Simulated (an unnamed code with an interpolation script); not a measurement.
# Density of states of AlH₃: LDA and G₀W₀

AlH₃, trigonal, space group R3̄c (No. 167); a = 4.449 Å and c = 11.804 Å. LDA levels and G₀W₀ quasiparticle levels, both computed with an electronic-structure code and interpolated to a dense mesh through Wannier functions; each level is drawn as a Gaussian (σ = 0.34 eV), and only the bands next to the gap are shown, the empty ones as far up as the interpolation can be trusted.

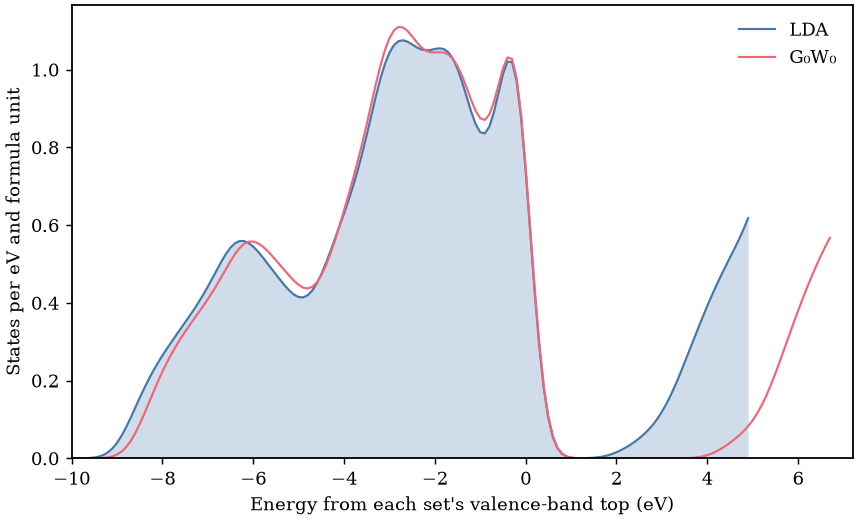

The quasiparticle correction widens the gap from 1.94 to 4.19 eV. The filled bands in the plot are 8.86 eV wide in LDA and 8.58 eV in G₀W₀. With larger bases and denser meshes the G₀W₀ gap would still shift a little. It also depends on the LDA levels that it starts from.

Measured cost of this study's runs, whether or not they are used above (LDA, AlH3, 8 atoms, k-mesh 4×4×4, cutoff 420 eV), all on 1 × NVIDIA H100 80GB HBM3 (shared by up to 6 runs) with 3 threads of AMD EPYC 7R13 (Zen 3), shared host:

| run | empty bands | screening cutoff | frequencies | wall time |
| --- | --- | --- | --- | --- |
| SCF and Wannier overlaps | – | – | – | 14 s |
| G0W0 | 281 | 150 eV | contour deformation | 11 s |
